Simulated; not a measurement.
**Al$_{16}$Ga$_{16}$As$_{31}$: single-point calculation (part 1 of 2)**

Al$_{16}$Ga$_{16}$As$_{31}$ (defect cell, 63 atoms in the cell), computed with DFT PBE, scalar-relativistic, plane waves, PAW, spin-polarised.

The structure derives from a Materials Project entry.

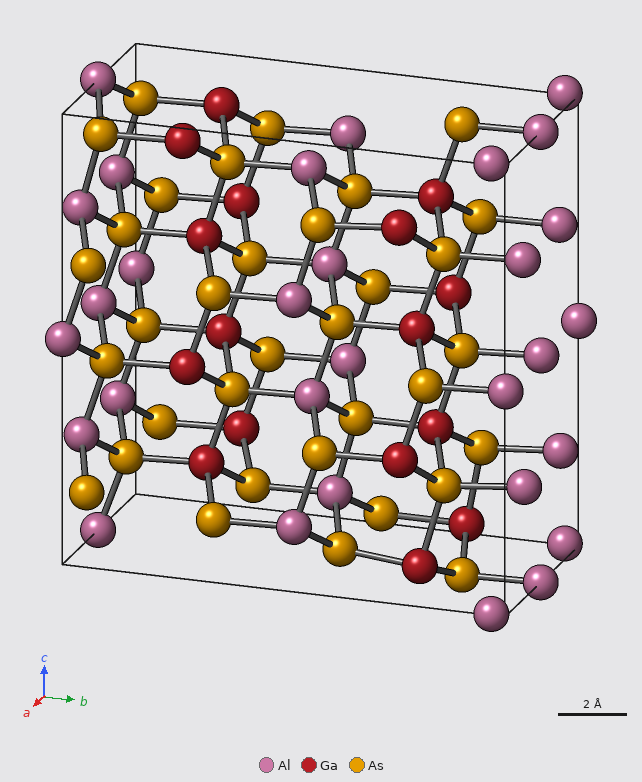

The structure as given in the input (ball-and-stick view of the cell of the calculation, seen slightly off an axis). An atom can appear more than once, as a periodic image.

Input file
```yaml
crystal:
  lattice:
    - [-8.022645, 0.0, 1.0e-06]
    - [2.005661, 1.157969, -13.091757]
    - [1.0e-06, -13.895629, 1.0e-06]
  atoms:
    - { symbol: Al, position: [0.6213459259, 0.4941127132, 0.8781038535] }
    - { symbol: Al, position: [0.1254284298, 0.5004053663, 0.8781588221] }
    - { symbol: Al, position: [0.3740652275, 0.4998051405, 0.6267618719] }
    - { symbol: Al, position: [0.2476716916, -0.0016570918, 0.7525884307] }
    - { symbol: Al, position: [0.8735865264, 0.5023895084, 0.6261034161] }
    - { symbol: Al, position: [0.7504429621, -0.000510215, 0.7533585556] }
    - { symbol: Al, position: [0.1241730946, 0.5002273257, 0.3731656539] }
    - { symbol: Al, position: [0.0004514476, 0.0016065247, 0.5008669015] }
    - { symbol: Al, position: [0.6257240819, 0.5017652285, 0.3736195526] }
    - { symbol: Al, position: [0.5007167855, -0.0006074714, 0.5022236678] }
    - { symbol: Al, position: [0.8759276501, 0.5029852684, 0.1224877531] }
    - { symbol: Al, position: [0.7505238849, 0.0022322106, 0.2497644309] }
    - { symbol: Al, position: [0.3724877048, 0.5115291941, 0.1207606568] }
    - { symbol: Al, position: [0.2522755125, 0.0016094557, 0.2519857601] }
    - { symbol: Al, position: [0.5046708257, -0.0013181395, -0.000951921] }
    - { symbol: Al, position: [0.0048627952, -0.0298725632, 0.0038736162] }
    - { symbol: Ga, position: [0.8191084419, 0.2419070323, 0.9402723178] }
    - { symbol: Ga, position: [0.3089202709, 0.244982417, 0.9402082641] }
    - { symbol: Ga, position: [0.5615308829, 0.2478589703, 0.6897862014] }
    - { symbol: Ga, position: [0.4320113259, 0.7498947761, 0.8151676448] }
    - { symbol: Ga, position: [0.0622836558, 0.2494110023, 0.6886871856] }
    - { symbol: Ga, position: [0.924207264, 0.7485063429, 0.8229971407] }
    - { symbol: Ga, position: [0.3140861766, 0.2504136231, 0.4386549385] }
    - { symbol: Ga, position: [0.1835717025, 0.7483415364, 0.5626751625] }
    - { symbol: Ga, position: [0.8129786175, 0.251141649, 0.43847029] }
    - { symbol: Ga, position: [0.6876392903, 0.7490454728, 0.5615765227] }
    - { symbol: Ga, position: [0.0646009858, 0.2492289883, 0.1847678362] }
    - { symbol: Ga, position: [0.9384403588, 0.752660017, 0.3096964323] }
    - { symbol: Ga, position: [0.5611434291, 0.2526887638, 0.1870481325] }
    - { symbol: Ga, position: [0.4408424731, 0.7507838934, 0.3044250591] }
    - { symbol: Ga, position: [0.7234620177, 0.7617658743, 0.0418197111] }
    - { symbol: Ga, position: [0.1586045167, 0.7735172111, 0.0485486464] }
    - { symbol: As, position: [0.4532574251, 0.8125763279, 0.9859340029] }
    - { symbol: As, position: [0.6983017204, 0.8119950882, 0.7361965072] }
    - { symbol: As, position: [0.5801724348, 0.3046132618, 0.8629524111] }
    - { symbol: As, position: [0.1916948786, 0.8100099037, 0.7395463369] }
    - { symbol: As, position: [0.0796605254, 0.3116208185, 0.8609713816] }
    - { symbol: As, position: [0.4521338771, 0.8120283261, 0.4835204429] }
    - { symbol: As, position: [0.3288915855, 0.3126164988, 0.6107062495] }
    - { symbol: As, position: [0.9527450694, 0.8137281288, 0.4836974579] }
    - { symbol: As, position: [0.8275665997, 0.3140361317, 0.6115767756] }
    - { symbol: As, position: [0.202310391, 0.8148611836, 0.2294910595] }
    - { symbol: As, position: [0.0791997758, 0.311576918, 0.3583398188] }
    - { symbol: As, position: [0.7096487477, 0.8148111443, 0.2247223616] }
    - { symbol: As, position: [0.579170966, 0.3145724234, 0.3594238884] }
    - { symbol: As, position: [0.8299516967, 0.3139111734, 0.1091036966] }
    - { symbol: As, position: [0.3282585776, 0.3196622549, 0.1080494467] }
    - { symbol: As, position: [0.7800758658, 0.050793118, 0.9270638067] }
    - { symbol: As, position: [0.2603597821, 0.0548260954, 0.9253586067] }
    - { symbol: As, position: [0.5143904945, 0.0596372346, 0.6744510757] }
    - { symbol: As, position: [0.3905265317, 0.5601256692, 0.7982798036] }
    - { symbol: As, position: [0.0143962078, 0.0610712291, 0.6730318602] }
    - { symbol: As, position: [0.8867486761, 0.5594633888, 0.8010301156] }
    - { symbol: As, position: [0.2675842756, 0.0624574492, 0.4237604559] }
    - { symbol: As, position: [0.1393561111, 0.5601329134, 0.5465197123] }
    - { symbol: As, position: [0.7649444317, 0.0625034577, 0.4225672338] }
    - { symbol: As, position: [0.6383139445, 0.5614290679, 0.5464389445] }
    - { symbol: As, position: [0.0169461936, 0.0577921373, 0.1691064146] }
    - { symbol: As, position: [0.8908542644, 0.5634585551, 0.295383156] }
    - { symbol: As, position: [0.5155919056, 0.064304379, 0.1709886833] }
    - { symbol: As, position: [0.3902266391, 0.5629334029, 0.2947411602] }
    - { symbol: As, position: [0.6452818439, 0.5689877988, 0.0451466272] }
    - { symbol: As, position: [0.1350651467, 0.577065191, 0.0448536233] }
magnetization:
  spin_polarized: true
basis:
  ecutwfc: 420
  fft_grid_basis: typed
kpoints:
  mp_grid: { grid: [2, 1, 1] }
hamiltonian:
  xc: pbe
  pseudopotentials: { kind: paw }
scf:
  occupations: { method: gaussian, width: 0.05 }
  n_extra_bands: 23
output:
  forces: true
  stress: false
  eigenvalues: true
  bader: false
  write_density: false
  volumetric_format: npy
  populations: true
  band_densities:
    - { e_range: [-0.25, 0.25] }
    - { e_range: [-1.2, 0.0] }
    - { e_range: [0.0, 1.2] }
  dos:
    e_range: [-30, 8]
    de: 0.02
    method: { smearing: { sigma: 0.03, scheme: gaussian } }
    projected: { site_lists: { Al: [Al], As: [As], Ga: [Ga] } }
checkpoint:
  read: start.run
  write: ck
  compress: false
  write_wavefunctions: false
  write_every: 100000
```

Command:
```bash
dft run input.yaml --threads 8 --pin off --max-ram 16384MiB --backend cpu --events-out ev --progress --plain --runs-dir out
```

Log
```
Warning: checkpoint.read: spin seed differs: saved 51d0e450e1c8…, current 4c33a39904eb…; the loaded state replaces the seed-built initial guess (but the starting_ns of a DFT+U solve that opens without the state's occupation matrices), so the run may converge into the producing seed's basin, or, where the symmetry group that follows from this deck's starting moments and starting_ns does not hold the saved magnetisation, lose that magnetisation at its first build. Where atoms have moved since the state was saved, this difference can also decide whether moments are moved with them. A self-consistent run of this deck without the state starts from its starting moments and, under a DFT+U term, its starting_ns
scf.n_extra_bands = 23 over 361 filled bands (N_el = 721.0): the run solves 384 bands
Engine: dft, x86_64-unknown-linux-gnu
Pseudopotentials: kind: paw
Pseudopotential: Al, paw, valence charge 3, recommended cutoff 420 eV (normal), Al.paw
Pseudopotential: Ga, paw, valence charge 13, recommended cutoff 420 eV (normal), Ga.paw
Pseudopotential: As, paw, valence charge 15, recommended cutoff 420 eV (normal), As.paw
Functional definition: PBE
  parameter kappa = 0.804
  parameter beta = 0.06672455060314922
  exchange = pbe_x(kappa = kappa, mu = beta*pi^2/3)
  correlation = pbe_c(beta = beta)
Crystal: 63 atoms, lattice volume = 1459.465 Å³
Basis set: ecut = 420 eV, 28541 PW (Γ), exchange–correlation on 108×180×192 points (8 copies of the dense FFT grid, shifted against one another)
Bands: 384, of which v1, the nominal top of the filled ones, is band 361 counted from 1 (360 counted from 0)
Symmetry: 1 space group operations
Space group: P1 (ITA 1), of the structure as read, at distance tolerance 1.1e-4 Å
k-points: 2
Non-local potential: Al, projectors of the file, l = 0: 2, l = 1: 2, l = 2: 1
Non-local potential: Ga, projectors of the file, l = 0: 2, l = 1: 2, l = 2: 3, l = 3: 1
Non-local potential: As, projectors of the file, l = 0: 2, l = 1: 2, l = 2: 3, l = 3: 1
PAW form: soft (Blöchl's): semilocal exchange-correlation on the pseudo side does not see the compensation charge
PAW one-centre angular grid: Al, 110 points (default); XC on 64 Gauss nodes
PAW one-centre angular grid: Ga, 590 points (default); XC on 64 Gauss nodes
PAW one-centre angular grid: As, 590 points (default); XC on 64 Gauss nodes
Initial density: read from a saved state, or passed on in memory by an earlier SCF of this step, an earlier step, the calling program or the single point that the run made first
Stability of the state it starts from, as read at its close in the collinear treatment: not read negative (Ritz values of 1 − χ₀K, real part plus size of imaginary part, from 0.89 to 0.95, by its mixing steps under no symmetry); its run was given moments
Initial wavefunctions: pseudopotential atomic-orbital guess
Functional: x = pbe(κ = 0.804, μ = 0.2195149727645171), c = pbe(β = 0.06672455060314922)
iter 1 solved again at ethr=9.60e-8 eV; its pass at ethr=3.10e-3 eV (dr2=6.92e-4 eV) is discarded
SCF iter   1: F=—  HF=-219691.218945 eV  |F-HF|=—  |Δ(HF+E_count)|=         —  Δρ=5.87e-7 (↑5.87e-7 ↓5.86e-7)  dr2=2.58e-8  dr2_m=3.14e-10  M=0.000 μB ∫|m|=0.000 μB  β_m=0.30  ethr=9.60e-8  ⟨swp⟩=3.0  Hψ=9600  notcnv=0
eigensolver tolerance schedule: the retry pair's looser diagonalisation over-reported the residual by 26795.62 of it (diagonalisation noise at 4.87 of the residual, at the tolerance the schedule requests for it); recorded, not acted on — ethr = c·dr2/N_el stays at c = 1.0e-1
preconditioner: auto → Resta (q_TF=auto, 2.426 Å⁻¹)  ε∞=4.2  [insulator: Δε(μ)=0.965 eV  Ē_g=10.939 eV  σ=0.050 eV  W_gap=1.00  n_scr=350 (ndim 8)  ℏωp=19.7 eV  f_vac=0.030  D(μ)=0.00/eV (n_scr^D=0)  ε∞_Penn≈4.2]
spin=Collinear: Resta preconditioning applied to the charge; magnetization (m = ρ↑ − ρ↓) channel mixes plain (no charge-response kernel on spin).
SCF iter   2: F=—  HF=-219691.219193 eV  |F-HF|=—  |Δ(HF+E_count)|=   2.49e-4  Δρ=3.29e-7 (↑3.22e-7 ↓3.29e-7)  dr2=5.78e-9  dr2_m=1.96e-10  M=0.000 μB ∫|m|=0.000 μB  β_m=0.28  ethr=3.58e-12  ⟨swp⟩=6.5  Hψ=6458  notcnv=0
SCF iter   3: F=-219691.219193 eV  HF=-219691.219193 eV  |F-HF|=3.49e-10  |Δ(HF+E_count)|=  6.11e-10  Δρ=2.35e-7 (↑2.31e-7 ↓2.35e-7)  dr2=3.02e-9  dr2_m=1.40e-10  M=0.000 μB ∫|m|=0.000 μB  ethr=1.00e-12  ⟨swp⟩=1.0  Hψ=3408  notcnv=0
SCF 1 converged in 3 iterations: F = -219691.219193 eV  dr2 = 3.02e-9
  greatest PAW one-centre occupation: 0.999 electrons in one spin orbital (limit 2), on the As atom at site 32 (counted from 0), in its partial waves of l = 2
NSCF: frozen V_eff on 2 k-points
SCF converged after 3 iterations
Magnetization: 0.0000 μB (360.5000 up, 360.5000 down)
Absolute magnetization: 0.0000 μB (∫|ρ↑−ρ↓|, with the PAW one-centre terms)
Spin contamination: 0.0000 ħ² per cell (⟨S²⟩ above its minimum at these occupations)
Per-site moments (μB) at R_I (Å): [(2.8319661586662122e-8, 1.0066565523740278), (-1.0399356723356189e-9, 1.0083157776749254), (-6.0097742182349705e-9, 1.008394587389597), (1.9001442969760637e-8, 1.0104796016394786), (9.430420815084098e-9, 1.0106336086234788), (1.7713611219409314e-8, 1.0114407271518646), (3.14130104821376e-8, 1.0114019386599968), (-2.554470082080517e-8, 1.0108086520052952), (-2.086336812588745e-9, 1.0109389412522425), (3.9010522115333605e-8, 1.0120035764832511), (2.1751577867219184e-9, 1.01067766350944), (2.6070841275321447e-8, 1.0136255292740735), (5.820381240201606e-8, 1.011659904002804), (-4.523030201776783e-9, 1.0093467618718706), (3.0278534585948024e-8, 1.0052587771020025), (-4.814072731089838e-6, 1.0220711492414984), (1.3948563737053044e-8, 1.0113777092456235), (7.231057707737113e-9, 1.0103676077556276), (-2.3282073697569953e-8, 1.0130585842217548), (-1.0214556027262021e-7, 1.0076226290134365), (-7.503064829922385e-9, 1.0150366052217334), (-7.78611437341625e-7, 1.0180339317203366), (-1.240431777314772e-8, 1.0137528082316913), (9.406757040222891e-9, 1.0138867989828728), (-1.448587023336665e-10, 1.0166887256788395), (7.15167127374233e-10, 1.013229871235364), (5.103066810039994e-8, 1.013334897353417), (-4.307820617961511e-8, 1.0137570879337128), (-1.9443484162586475e-10, 1.0151149288684926), (3.4285651526626315e-8, 1.015107368138496), (-3.0570271855085147e-7, 1.0346897548022014), (-1.356643952380346e-7, 1.0372567880071766), (6.652854101203817e-7, 1.0052587771020025), (4.228699131152404e-7, 1.0127253066346806), (2.681030661740641e-7, 1.0130585842217548), (4.880335959851137e-7, 1.0163966957916224), (8.663828243148354e-8, 1.0134494575846753), (1.3983879644137287e-7, 1.0120035764832511), (1.8792329005775315e-8, 1.01090177679379), (9.611929380253671e-8, 1.0138867989828728), (8.601267485477901e-8, 1.0171884630477293), (4.3302403550248464e-7, 1.0093467618718706), (1.477652467183346e-7, 1.0169762487094345), (4.3065118471091456e-7, 1.0137728034286384), (2.8985373758657837e-9, 1.0109389412522425), (9.453433859097466e-8, 1.0113777092456235), (1.012595814293148e-7, 1.0103676077556276), (1.3675257080165766e-6, 1.0114407271518646), (1.3292819399054593e-6, 1.0104796016394786), (1.4084742086109375e-7, 1.0121467345726831), (-1.4881504841409909e-8, 1.008394587389597), (3.47910801342054e-9, 1.0108086520052952), (4.1311584060769625e-7, 1.0131050612381378), (5.282249394862505e-8, 1.0104614954771098), (4.803003398534932e-8, 1.011465632416301), (9.012927041523156e-8, 1.012438628730583), (-4.338832367376095e-9, 1.0106336086234788), (1.3691739078056845e-6, 1.012433054628877), (2.6905816152974784e-9, 1.0110795227709466), (-2.2343916207283525e-8, 1.01514536913206), (-1.2828387776691571e-8, 1.011659904002804), (4.6485477227980355e-7, 1.0066565523740278), (6.126892817925131e-7, 1.0083157776749254)]
Free energy (F): -219691.219193 eV
Harris-Foulkes:  -219691.219193 eV  (|F-HF|=3.49e-10)
Internal energy: -219691.219193 eV  (E = F + TS)
E sigma→0 (E₀):  -219691.219193 eV
Fermi energy:    7.406738 eV
--- Per-component energies (eV) ---
  E_band       = -9289.444113
  E_kinetic    = 5414.380121
  E_local      = -100565.654055  (includes V_loc(G=0)·N_el)
  E_nonlocal   = -13821.651607
  E_hartree    = 51494.628082
  E_xc         = -4189.631874
  E_vxc        = -3839.074778  (∫ρ·V_xc dr)
  E_paw        = -96203.482395  (= ΣΔE_a)
  E_vpaw       = 533.304794  (= ΣTr[D̂ρ^β])
  E_aug_tail   = -0.001767  (compensation charges beyond the density's cutoff)
  E_ewald      = -61819.805697
  E_smearing   = -0.000000  (= −TS)
  E_closure    = -0.000000  (closes the sum)
  Σ components = -219691.219193   (vs F -219691.219193, Δ=0.00e0)
--- Forces (eV/Å), atoms counted from 1 ---
  atom   1  Al    -0.00319016    -0.01023775    -0.01972161
  atom   2  Al     0.00847364    -0.01125001    -0.00644962
  atom   3  Al    -0.00138058     0.01794387    -0.00185427
  atom   4  Al     0.00085633    -0.00319492    -0.00154334
  atom   5  Al    -0.00045263     0.00584388     0.01491924
  atom   6  Al    -0.00350922    -0.00532158     0.00267897
  atom   7  Al    -0.00695578     0.00095031    -0.00499831
  atom   8  Al    -0.00151877     0.00287060     0.01207339
  atom   9  Al     0.00646404    -0.00066387    -0.00139158
  atom  10  Al     0.00003541     0.00377589    -0.00685711
  atom  11  Al    -0.00157009     0.00161157    -0.00534557
  atom  12  Al    -0.00288616     0.00075746     0.02121177
  atom  13  Al    -0.00099078    -0.00410878     0.01738171
  atom  14  Al     0.00254353     0.00339889     0.01175408
  atom  15  Al     0.00026302    -0.00890677     0.00894426
  atom  16  Al     0.00830098    -0.00022488     0.00346180
  atom  17  Ga     0.00537689    -0.00500763    -0.00342063
  atom  18  Ga     0.00325411     0.00073345    -0.00712534
  atom  19  Ga     0.00113870     0.00067885     0.00181290
  atom  20  Ga     0.00032882    -0.02448331     0.02277347
  atom  21  Ga    -0.00037356    -0.00953386    -0.00805226
  atom  22  Ga    -0.02489460     0.04293240     0.00179665
  atom  23  Ga     0.00209074     0.00235156     0.00503259
  atom  24  Ga     0.00281531    -0.00632014    -0.00330073
  atom  25  Ga     0.00134972     0.00323882     0.00626202
  atom  26  Ga    -0.00501917    -0.00442145    -0.00112627
  atom  27  Ga     0.00523497    -0.00078963     0.01001579
  atom  28  Ga     0.00203605    -0.00540638    -0.00275910
  atom  29  Ga    -0.00602734     0.00157077    -0.00466105
  atom  30  Ga    -0.00275717    -0.01439066    -0.00690246
  atom  31  Ga    -0.01029614    -0.01587369    -0.02008929
  atom  32  Ga    -0.00065390     0.00308420     0.00738022
  atom  33  As     0.00712893     0.00494317     0.00107253
  atom  34  As    -0.01026444    -0.01164490    -0.00147287
  atom  35  As    -0.00104306     0.00360441    -0.00444803
  atom  36  As     0.01515123    -0.00493752     0.00529698
  atom  37  As    -0.00131886     0.00728773    -0.00525128
  atom  38  As     0.00339557     0.00461448     0.01316763
  atom  39  As    -0.00071586    -0.00084821    -0.00367076
  atom  40  As    -0.00173887     0.00470901    -0.00287750
  atom  41  As    -0.00217784     0.00164310    -0.01061611
  atom  42  As     0.00090092     0.00784828    -0.00003145
  atom  43  As     0.00030404     0.00003616    -0.00349870
  atom  44  As     0.00810007     0.00296374     0.00043341
  atom  45  As     0.00000800    -0.00134987    -0.00228378
  atom  46  As     0.00217011     0.00049841    -0.00344914
  atom  47  As    -0.00353533     0.00004551    -0.00737352
  atom  48  As     0.00946992     0.01257011    -0.01428747
  atom  49  As    -0.00122381     0.00690760     0.00098195
  atom  50  As     0.00175351     0.00013131    -0.00425217
  atom  51  As    -0.00193364    -0.00577852    -0.00584257
  atom  52  As    -0.00295164    -0.00124023     0.00321060
  atom  53  As     0.00107893    -0.00523588    -0.01712109
  atom  54  As     0.00033077    -0.00237037    -0.00472752
  atom  55  As    -0.00870372     0.00233836     0.00195408
  atom  56  As     0.00121243    -0.00109698    -0.00715957
  atom  57  As     0.00896627     0.00002070     0.00314685
  atom  58  As    -0.00025937     0.00425421    -0.00073329
  atom  59  As     0.00044586     0.00867029     0.00249184
```

Timing: the run behind this (63 atoms in its input, 3 SCF iterations) needed 67 s of wall time on 8 threads of Intel Xeon 6975P-C (Granite Rapids), with a peak memory of 12 GiB. The host was shared, so the time is rough. The program was a development build.
